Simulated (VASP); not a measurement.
## MgO (Periclase): cell size against the level of theory

Which functional gives the lattice of MgO (Periclase) as experiment finds it, and is a dearer one worth its cost? The levels: LDA, PBEsol, PBE, r2SCAN, PBE + D3(BJ), r2SCAN + rVV10, BLYP + D3(BJ) and RPBE. LASPH is on for some levels and off for others; the table marks which. The start is a cell from a database of measured crystal structures.

Main program and level: VASP 6.6.1; LDA; plane waves and PAW (Mg, O), in the first sound run; inputs show where later runs differ.

Experimental background.

“Infrared Optical Properties of Ferropericlase (Mg1-xFexO): Experiment and Theory” (2007, arxiv:0704.2267) quotes from earlier work for MgO, rocksalt (bulk crystal): lattice constant a (cubic lattice constant) 4.212 Å [literature value, temperature not stated].

Most raw output is cut from this account.

The database entry behind the starting cell differs from later determinations by our own check (about 0.1 % long), so it need not match the best structure at ambient conditions.

### 1. The structure

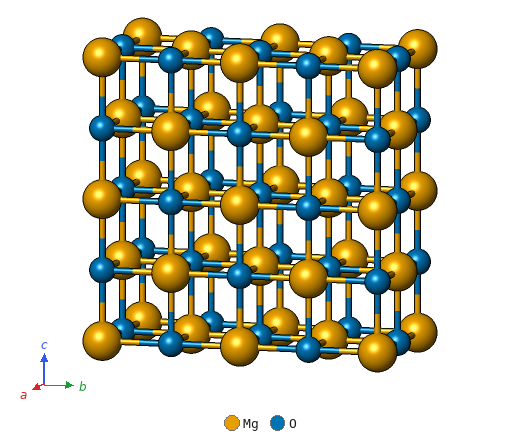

The starting structure, seen slightly off an axis (magnesium orange, oxygen blue). 1×2×2 cells are drawn. This picture shows the conventional cell, with its axes. Some periodic images of atoms are drawn too.

As a file:

```cif
data_structure
_symmetry_space_group_name_H-M 'Fm-3m'
_symmetry_Int_Tables_number 225
_cell_length_a 4.2170
_cell_length_b 4.2170
_cell_length_c 4.2170
_cell_angle_alpha 90.000
_cell_angle_beta 90.000
_cell_angle_gamma 90.000
_cell_volume 74.99
loop_
_atom_site_label
_atom_site_type_symbol
_atom_site_symmetry_multiplicity
_atom_site_Wyckoff_symbol
_atom_site_fract_x
_atom_site_fract_y
_atom_site_fract_z
_atom_site_occupancy
Mg1 Mg 4 a 0.00000 0.00000 0.00000 1
O1 O 4 b 0.50000 0.00000 0.00000 1
```

### 2. Relaxation with LDA

The start need not lie at this functional's minimum. ISIF = 3 frees volume, shape and positions, and EDIFFG sets the threshold on forces and stress at which the search stops. LDA, the lowest rung, knows the local density alone.

File INCAR:

```
SYSTEM = MgO
PREC = Accurate
ENCUT = 560
EDIFF = 1E-06
NELM = 100
ISMEAR = -1
SIGMA = 0.05
LREAL = .FALSE.
ALGO = Normal
GGA = CA
NBANDS = 10
LORBIT = 11
LWAVE = .FALSE.
LCHARG = .FALSE.
KPAR = 2
IBRION = 2
NSW = 60
ISIF = 3
EDIFFG = -0.01
```

File POSCAR:

```
MgO
1.0
    0.0000000000      2.1085000000      2.1085000000
    2.1085000000      0.0000000000      2.1085000000
    2.1085000000      2.1085000000      0.0000000000
Mg O
1 1
Direct
    0.0000000000      0.0000000000      0.0000000000
    0.5000000000      0.5000000000      0.5000000000
```

File KPOINTS:

```
Automatic mesh
0
Gamma
9 9 9
0 0 0
```

PAW data sets: Mg and O (PBE family, release 64).

Command:

```
$ mpirun -np 2 vasp_std
```

Elapsed: 8.2 s, on 2 MPI ranks of Intel Xeon Platinum 8488C (Sapphire Rapids), shared host; peak memory 0.26 GiB.

The gap is read on the k-mesh alone, so it is an upper bound where the band edges lie off the mesh. The PAW data sets were made with PBE, though LDA sets exist; this is a small mismatch. The run keeps the 48 symmetry operations of its start, so it cannot find a distortion of lower symmetry.

The steps of the relaxation:

```tsv
step	energy less that of the first step (eV)	largest force (eV/Å)	pressure (GPa)	volume (Å³)
1	0.0000	0.0000	-6.42	18.75
2	-0.0132	0.0000	2.65	17.75
3	-0.0153	0.0000	0.01	18.01
```

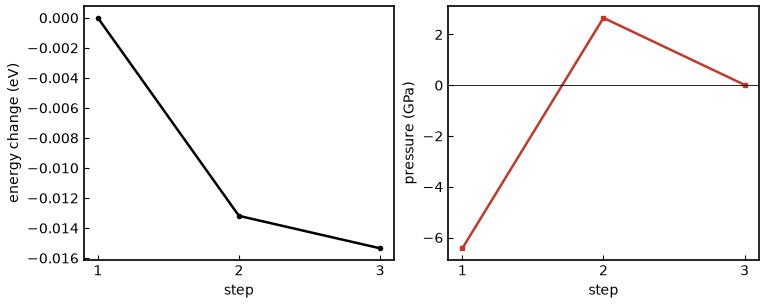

Energy and pressure along the relaxation.

```tsv
conventional cell, symmetrised	before	after	change
a (Å)	4.217	4.161	-1.3 %
b (Å)	4.217	4.161	-1.3 %
c (Å)	4.217	4.161	-1.3 %
volume (Å³/atom)	9.37	9.00	-3.9 %
```

Final coordinates:

```
Mg O
1.0
     0.00000    2.08043    2.08043
     2.08043    0.00000    2.08043
     2.08043    2.08043    0.00000
Mg O
1 1
Direct
  0.00000 0.00000 0.00000
  0.50000 0.50000 0.50000
```

Numbers from this step:

```yaml
electrons: 8
bands: 10
irreducible_k_points: 35
symmetry_operations: 48
free_energy_toten: -13.32 eV
fermi_energy: 4.150 eV
pressure: 0.01429 GPa
metallic: no
valence_top_at_k: 0, 0, 0
conduction_bottom_at_k: 0, 0, 0
least_direct_gap_at_k: 0, 0, 0
scf_cycles_over_all_ionic_steps: 23
gap_on_the_k_mesh: 5.044 eV
least_direct_gap_on_the_k_mesh: 5.044 eV
```

It ends with forces that vanish by symmetry and a pressure of 0.01 GPa. The volume lies -3.9 % from that of the database's start, which holds the thermal and zero-point expansion of its experiment. LDA is known to overbind. The conventional cell has a = 4.161 Å.

### 3. Relaxation with PBEsol

This step: PBEsol; plane waves and PAW (Mg, O) (VASP 6.6.1).

PBEsol restores the gradient expansion of exchange and is tuned for the cells of solids.

INCAR, as its differences from that of step 2:

```diff
@@ -9,3 +9,3 @@
 ALGO = Normal
-GGA = CA
+GGA = PS
 NBANDS = 10
```

POSCAR is that of step 2.

KPOINTS is that of step 2.

Command:

```
$ mpirun -np 2 vasp_std
```

The job ended after 9.2 s (2 MPI ranks; peak memory 0.28 GiB).

The PAW data sets were made with PBE, which is usual practice but a small mismatch for other functionals.

Step by step:

```tsv
step	energy less that of the first step (eV)	largest force (eV/Å)	pressure (GPa)	volume (Å³)
1	0.0000	0.0000	-0.91	18.75
2	-0.0003	0.0000	0.33	18.60
3	-0.0003	0.0000	0.00	18.64
```

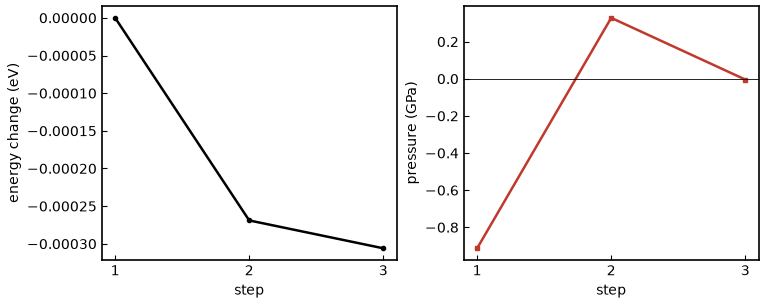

Energy and pressure along the relaxation.

```tsv
conventional cell, symmetrised	before	after	change
a (Å)	4.217	4.209	-0.2 %
b (Å)	4.217	4.209	-0.2 %
c (Å)	4.217	4.209	-0.2 %
volume (Å³/atom)	9.37	9.32	-0.6 %
```

Final coordinates:

```
Mg O
1.0
     0.00000    2.10449    2.10449
     2.10449    0.00000    2.10449
     2.10449    2.10449    0.00000
Mg O
1 1
Direct
  0.00000 0.00000 0.00000
  0.50000 0.50000 0.50000
```

This step gave:

* free energy (TOTEN): -12.51 eV
* Fermi energy: 4.054 eV
* pressure: -0.004161 GPa
* SCF cycles over all ionic steps: 21
* gap on the k-mesh: 4.656 eV
* least direct gap on the k-mesh: 4.656 eV

It ends at 9.321 Å³/atom, -0.6 % from the start, with 0.00 GPa left. The conventional cell has a = 4.209 Å.

### 4. Relaxation with PBE

This step: PBE; plane waves and PAW (Mg, O) (VASP 6.6.1).

PBE, the usual starting point, adds the gradient of the density.

INCAR, as its differences from that of step 3:

```diff
@@ -9,3 +9,3 @@
 ALGO = Normal
-GGA = PS
+GGA = PE
 NBANDS = 10
```

POSCAR is that of step 3.

KPOINTS is that of step 3.

Command:

```
$ mpirun -np 2 vasp_std
```

Wall time 9 s (2 MPI ranks); peak memory 0.27 GiB.

The steps of the relaxation:

```tsv
step	energy less that of the first step (eV)	largest force (eV/Å)	pressure (GPa)	volume (Å³)
1	0.0000	0.0000	3.26	18.75
2	-0.0035	0.0000	-0.99	19.27
3	-0.0039	0.0000	0.01	19.14
```

```tsv
conventional cell, symmetrised	before	after	change
a (Å)	4.217	4.246	+0.7 %
b (Å)	4.217	4.246	+0.7 %
c (Å)	4.217	4.246	+0.7 %
volume (Å³/atom)	9.37	9.57	+2.1 %
```

Final coordinates:

```xyz
2
Lattice="0.0000 2.1231 2.1231 2.1231 0.0000 2.1231 2.1231 2.1231 0.0000" Properties=species:S:1:pos:R:3 pbc="T T T"
Mg    0.0000    0.0000    0.0000
O     2.1231    2.1231    2.1231
```

It ends at 9.570 Å³/atom, +2.1 % from the start, with 0.00 GPa left. The conventional cell has a = 4.246 Å.

### 5. Relaxation with r2SCAN

This step: r2SCAN; plane waves and PAW (Mg, O) (VASP 6.6.1).

r2SCAN adds the kinetic-energy density, costs more than a GGA and is run with LASPH.

INCAR, as its differences from that of step 4:

```diff
@@ -9,3 +9,4 @@
 ALGO = Normal
-GGA = PE
+METAGGA = R2SCAN
+LASPH = .TRUE.
 NBANDS = 10
```

POSCAR is that of step 4.

KPOINTS is that of step 4.

Command:

```
$ mpirun -np 2 vasp_std
```

Elapsed: 46 s, on 2 MPI ranks; peak memory 0.29 GiB.

Relaxation path:

```tsv
step	energy less that of the first step (eV)	largest force (eV/Å)	pressure (GPa)	volume (Å³)
1	0.0000	0.0000	-2.70	18.75
2	-0.0022	0.0000	1.12	18.32
3	-0.0026	0.0000	0.00	18.44
```

```tsv
conventional cell, symmetrised	before	after	change
a (Å)	4.217	4.194	-0.5 %
b (Å)	4.217	4.194	-0.5 %
c (Å)	4.217	4.194	-0.5 %
volume (Å³/atom)	9.37	9.22	-1.6 %
```

The relaxed structure:

```cif
data_structure
_symmetry_space_group_name_H-M 'P 1'
_symmetry_Int_Tables_number 1
_cell_length_a 2.9655
_cell_length_b 2.9655
_cell_length_c 2.9655
_cell_angle_alpha 60.000
_cell_angle_beta 60.000
_cell_angle_gamma 60.000
_cell_volume 18.44
loop_
_atom_site_label
_atom_site_type_symbol
_atom_site_fract_x
_atom_site_fract_y
_atom_site_fract_z
_atom_site_occupancy
Mg1 Mg 0.00000 0.00000 0.00000 1
O2 O 0.50000 0.50000 0.50000 1
```

It ends at 9.220 Å³/atom, -1.6 % from the start, with 0.00 GPa left. The conventional cell has a = 4.194 Å.

### 6. Relaxation with PBE + D3(BJ)

This step: PBE with D3(BJ); plane waves and PAW (Mg, O) (VASP 6.6.1).

A dispersion term adds the long-range attraction that semilocal functionals lack. D3 with Becke-Johnson damping keeps a finite attraction at short range.

INCAR, as its differences from that of step 5:

```diff
@@ -9,4 +9,4 @@
 ALGO = Normal
-METAGGA = R2SCAN
-LASPH = .TRUE.
+GGA = PE
+IVDW = 12
 NBANDS = 10
```

POSCAR is that of step 5.

KPOINTS is that of step 5.

Command:

```
$ mpirun -np 2 vasp_std
```

Elapsed: 10 s, on 2 MPI ranks; peak memory 0.3 GiB.

It ends at 9.263 Å³/atom, -1.2 % from the start, with 0.00 GPa left. The conventional cell has a = 4.200 Å. Against plain PBE, the dispersion term moves a by -1.1 %.

### 7. Relaxation with r2SCAN + rVV10

This step: r2SCAN with rVV10; plane waves and PAW (Mg, O) (VASP 6.6.1).

LUSE_VDW switches on a nonlocal correlation term for dispersion.

INCAR, as its differences from that of step 6:

```diff
@@ -9,4 +9,8 @@
 ALGO = Normal
-GGA = PE
-IVDW = 12
+METAGGA = R2SCAN
+LUSE_VDW = .TRUE.
+IVDW_NL = 2
+BPARAM = 11.95
+CPARAM = 0.0093
+LASPH = .TRUE.
 NBANDS = 10
```

POSCAR is that of step 6.

KPOINTS is that of step 6.

Command:

```
$ mpirun -np 2 vasp_std
```

Wall time 1.9 min (2 MPI ranks); peak memory 0.43 GiB.

It ends at 9.166 Å³/atom, -2.2 % from the start, with 0.00 GPa left. The conventional cell has a = 4.186 Å. Against plain r2SCAN, the dispersion term moves a by -0.2 %.

### 8. Relaxation with BLYP + D3(BJ)

This step: BLYP with D3(BJ); plane waves and PAW (Mg, O) (VASP 6.6.1).

BLYP comes from molecular chemistry and underbinds dense solids.

INCAR, as its differences from that of step 7:

```diff
@@ -9,8 +9,12 @@
 ALGO = Normal
-METAGGA = R2SCAN
-LUSE_VDW = .TRUE.
-IVDW_NL = 2
-BPARAM = 11.95
-CPARAM = 0.0093
-LASPH = .TRUE.
+GGA = B5
+ALDAX = 1
+AGGAX = 1
+AGGAC = 1
+ALDAC = 0
+IVDW = 12
+VDW_S6 = 1
+VDW_S8 = 2.6996
+VDW_A1 = 0.4298
+VDW_A2 = 4.2359
 NBANDS = 10
```

POSCAR is that of step 7.

KPOINTS is that of step 7.

Command:

```
$ mpirun -np 2 vasp_std
```

Elapsed: 18 s, on 2 MPI ranks; peak memory 0.3 GiB; 36 s of CPU time.

It ends at 9.061 Å³/atom, -3.3 % from the start, with -0.03 GPa left. The conventional cell has a = 4.170 Å.

### 9. Relaxation with RPBE

This step: RPBE; plane waves and PAW (Mg, O) (VASP 6.6.1).

RPBE by itself binds more weakly than PBE and expands cells.

INCAR, as its differences from that of step 8:

```diff
@@ -9,12 +9,3 @@
 ALGO = Normal
-GGA = B5
-ALDAX = 1
-AGGAX = 1
-AGGAC = 1
-ALDAC = 0
-IVDW = 12
-VDW_S6 = 1
-VDW_S8 = 2.6996
-VDW_A1 = 0.4298
-VDW_A2 = 4.2359
+GGA = RP
 NBANDS = 10
```

POSCAR is that of step 8.

KPOINTS is that of step 8.

Command:

```
$ mpirun -np 2 vasp_std
```

Wall time 11 s (2 MPI ranks); peak memory 0.28 GiB; 20 s of CPU time.

It ends at 9.862 Å³/atom, +5.2 % from the start, with 0.01 GPa left. The conventional cell has a = 4.289 Å.

### 10. The cells as a table

This step: relaxed cells at several levels; plane waves and PAW (VASP 6.6.1).

No new run; the numbers come from the runs before.

Lengths are those of the conventional cell; cost is the wall time of each run, as given at its step, times its ranks, without the set-up around it; LASPH differs between rows, which moves results and costs too. Results by level, by row:

```tsv
level	volume (Å³/atom)	change from the start (%)	a (Å)	cost (core minutes)	LASPH
LDA	9	-3.9	4.161	0.273	off
PBEsol	9.32	-0.6	4.209	0.307	off
PBE	9.57	2.1	4.246	0.3	off
r2SCAN	9.22	-1.6	4.194	1.53	on
PBE + D3(BJ)	9.26	-1.2	4.2	0.347	off
r2SCAN + rVV10	9.17	-2.2	4.186	3.7	on
BLYP + D3(BJ)	9.06	-3.3	4.17	0.613	off
RPBE	9.86	5.2	4.289	0.353	off
```

### 11. Results

```yaml
volume_lda: 9.005 Å³/atom
volume_pbesol: 9.321 Å³/atom
volume_pbe: 9.570 Å³/atom
volume_r2scan: 9.220 Å³/atom
volume_pbe_d3_bj: 9.263 Å³/atom
volume_r2scan_rvv10: 9.166 Å³/atom
volume_blyp_d3_bj: 9.061 Å³/atom
volume_rpbe: 9.862 Å³/atom
```

What this shows: For MgO (Periclase) the levels give volumes between 9.005 Å³/atom (LDA) and 9.862 Å³/atom (RPBE), a spread of 9.5 %, while the cost of the finished runs spans a factor of 14. Within 1 % of experiment on every length: PBEsol, PBE, r2SCAN, PBE + D3(BJ) and r2SCAN + rVV10. The nearest, PBEsol, is among the cheap ones. Thermal and zero-point expansion, often some tenths of a per cent in length, bear on this order: with the measured lengths lowered by an assumed 0.4 % the nearest becomes r2SCAN. The costs hold the number of ionic steps as well as the price of the functional. The closing table has room for seven levels; BLYP + D3(BJ) stands in the table of levels alone. Adding D3(BJ) to PBE changes the volume by -3.2 % (a by -1.1 %). Adding rVV10 to r2SCAN changes the volume by -0.6 % (a by -0.2 %). Within 0.02 Å all end in space group Fm-3m; the runs can't lower the symmetry of the start. LASPH is on for some levels and off for others, so differences between them are not the functional's alone. Each is a single relaxation on the plane waves of the start cell, so larger changes of volume carry a basis-set error that was not tested here.

Computed beside measured:

| quantity | measured | LDA | PBEsol | PBE | r2SCAN | PBE + D3(BJ) | r2SCAN + rVV10 | RPBE |
| --- | --- | --- | --- | --- | --- | --- | --- | --- |
| lattice constant a (Å) | 4.212 | 4.161 (-1.2 %) | 4.209 (-0.1 %) | 4.246 (+0.8 %) | 4.194 (-0.4 %) | 4.200 (-0.3 %) | 4.186 (-0.6 %) | 4.289 (+1.8 %) |

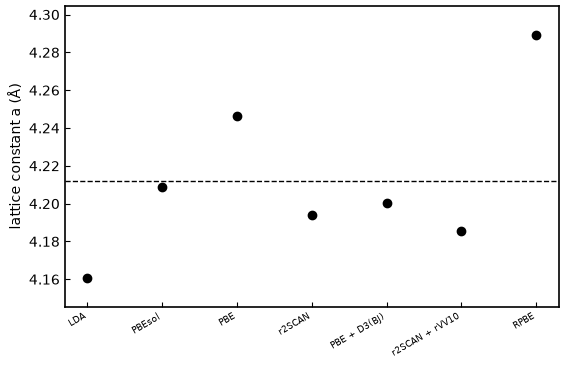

The lattice constant a by level; the dashed line is the measured value.

Measured values from arxiv:0704.2267 (2007).

Verdict: For the lattice constant a, of the levels listed nearest comes PBEsol (-0.1 %, good agreement) and farthest RPBE (+1.8 %, a clear miss). The grades are ours: good and fair within 0.7 and 1.5 % for the lattice constant a. For lattice constants the calculation has a static lattice, without zero-point motion or thermal expansion.

[Lines on the potential files, build, host, timing and source positions are cut from VASP's logs without a mark.]

[Logs are printed without paths, hosts, clocks, repeated set-up lines and the standing remarks that a program may print on its own settings, such as how far it seeks lower states.]

[Hosts, paths, dates, database ids (printed as entryN), source tags and the programs' standing remarks are cut or masked in the printed files.]

[A measured line is paired with the nearest computed mode of its activity, which favours agreement.]

[In band tables of VASP the shares of atoms and orbitals are scaled to a sum of 1 inside the atoms' spheres.]
